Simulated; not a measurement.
# Electron bands of MoS₂, by shell

Two layers of MoS₂; a = 3.088 Å in the plane. An LDA calculation with spin–orbit coupling by the program (a plane-wave cutoff of 420 eV and 12 × 12 × 1 k-points). The size of the dots shows how much of each state lies on each shell, as shares of the weight projected on atoms.

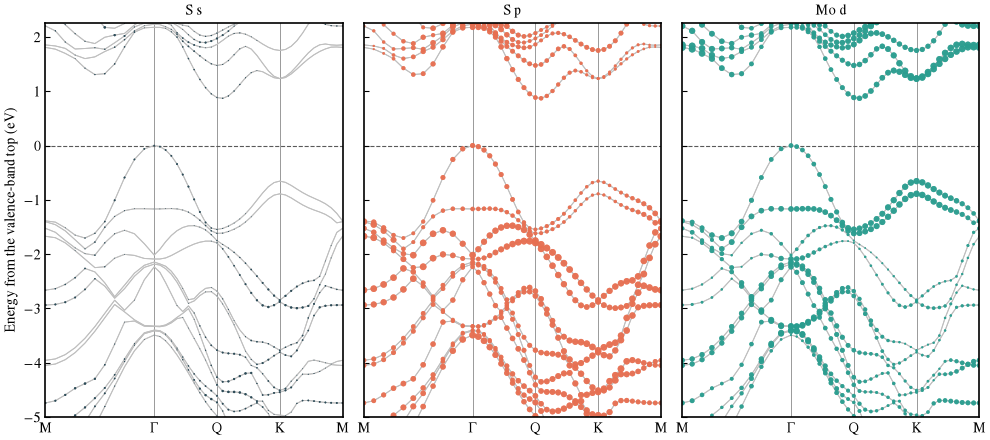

At the valence-band top, at Γ, 53 % of the weight lies on S p, 42 % on Mo d and 5 % on S s. At the conduction-band bottom, between Q and K (about 9 % of the way from Q), 57 % of the weight lies on Mo d, 39 % on S p and 3 % on S s. On the lines shown, the highest filled state is at Γ, the lowest empty one between Q and K (about 9 % of the way from Q). The gap between them is 0.87 eV and indirect; the smallest vertical gap is 1.89 eV, at K. Gaps from LDA tend to fall short of measured ones, often by a third or more.

Run time: 2.4 min on 4 threads of Arm Neoverse N1, shared host (SCF, fields at the nuclei and bands, LDA+D3(BJ), spin-orbit, MoS2, 6 atoms, k-mesh 12×12×1, cutoff 420 eV).
